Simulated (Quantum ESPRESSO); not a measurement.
# Se: zone-centre modes as displacements

Selenium (Se), trigonal, space group P3₁21 (No. 152). Drawn are two of the zone-centre modes. The arrows give direction and relative size of each atom's displacement. Modes computed with LDA in Quantum ESPRESSO (a plane-wave cutoff of 544 eV and 6 × 6 × 6 k-points), at the computed lattice constants.

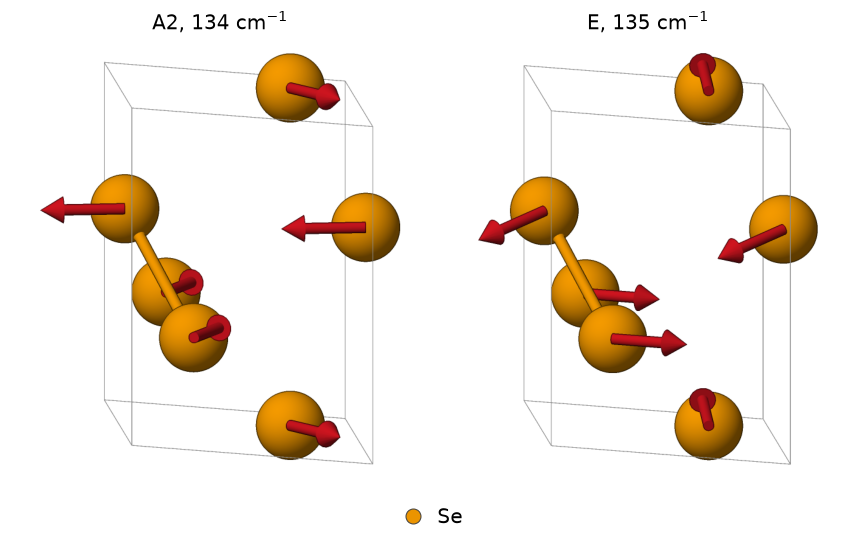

The A2 mode at 134 cm⁻¹. It absorbs infrared light. The E mode at 135 cm⁻¹ is twofold, so the motion can also point elsewhere.

Measured cost of this study's runs, whether or not they are used above (LDA, Se, 3 atoms, k-mesh 6×6×6, cutoff 40 Ry), on shared hosts:

| program | run | hardware | wall time |
| --- | --- | --- | --- |
| Quantum ESPRESSO's pw.x | SCF | 4 MPI ranks of Arm Neoverse V2 | 5.3 s |
| Quantum ESPRESSO's ph.x | phonons by linear response | 4 MPI ranks of Arm Neoverse V2 | 2.9 min |
| Quantum ESPRESSO's dynmat.x | zone-centre modes, IR and Raman | 1 thread of Arm Neoverse V2 | 0.47 s |

Each time is that of one step. Some steps read the files of earlier runs, which need not all be listed here.

[This study's Quantum ESPRESSO runs used version 7.5.]
